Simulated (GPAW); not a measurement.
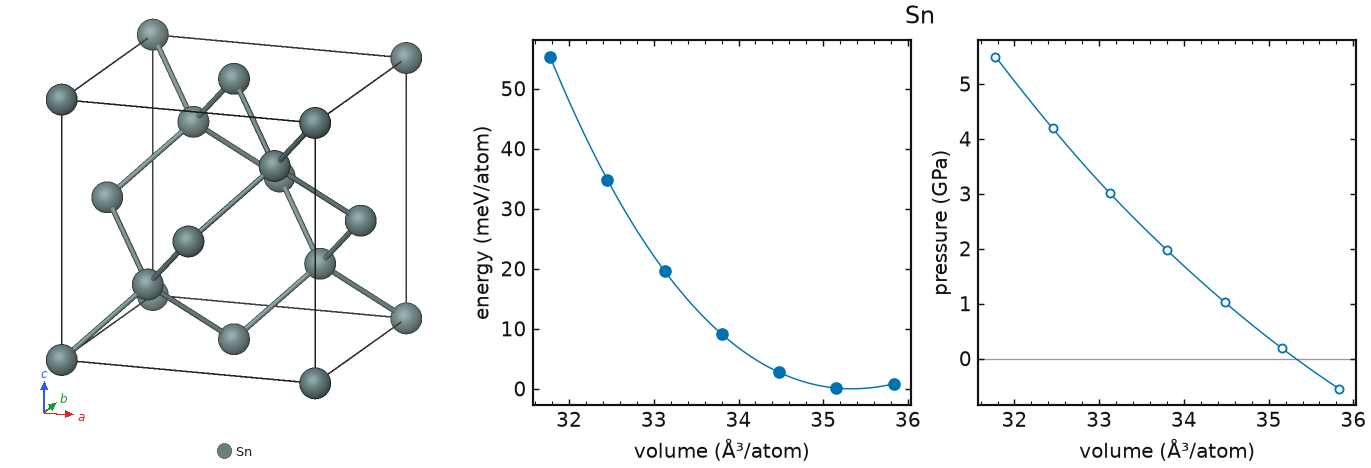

Plotted: energy and pressure against volume for Sn, space group Fd-3m (No. 227). The conventional cell is drawn beside the plot.

Cell as given: a = 4.573 Å, b = 4.573 Å, c = 4.573 Å, α = 60.00°, β = 60.00°, γ = 60.00°; 2 atoms.

How it was computed, with GPAW 26.7.0: PAW DFT in plane waves, on a grid or in atomic orbitals, no spin polarisation; energies at scaled volumes of the given cell, shape and fractions fixed, counted from the fit's minimum, third-order Birch-Murnaghan fit. Level: PBE with D3(BJ).

```json
{"setting": "k mesh", "value": "6×6×6"}
{"setting": "occupations", "value": "Fermi–Dirac"}
{"setting": "smearing width", "value": "0.05 eV"}
{"setting": "potentials", "value": "GPAW PAW data sets (gpaw data 1.2.1)"}
{"setting": "wave cutoff", "value": "600 eV"}
{"setting": "program settings", "value": "basis pw"}
```

How stiff is the solid, and where is its volume at rest?

A third-order Birch–Murnaghan fit gives V0 = 35.34 Å³/atom, B0 = 40 GPa and B′ = 4.9.

How does the pressure vary with volume?

It falls from 5.50 GPa at volume 31.77 Å³/atom to −0.55 GPa at 35.83 Å³/atom, and changes sign near 35.33 Å³/atom.

The computed values:

| volume (Å³/atom) | energy (meV/atom) | pressure (GPa) |
| --- | --- | --- |
| 31.77 | 55.35 | 5.50 |
| 32.45 | 34.86 | 4.19 |
| 33.13 | 19.64 | 3.01 |
| 33.80 | 9.10 | 1.97 |
| 34.48 | 2.74 | 1.03 |
| 35.16 | 0.13 | 0.19 |
| 35.83 | 0.83 | −0.55 |

Run time: the PBE+D3(BJ) equation of state behind this (2 atoms in its input) took 49 s of wall time on one thread of AMD EPYC 9R45 (Zen 5). The host was shared, so the time is rough.
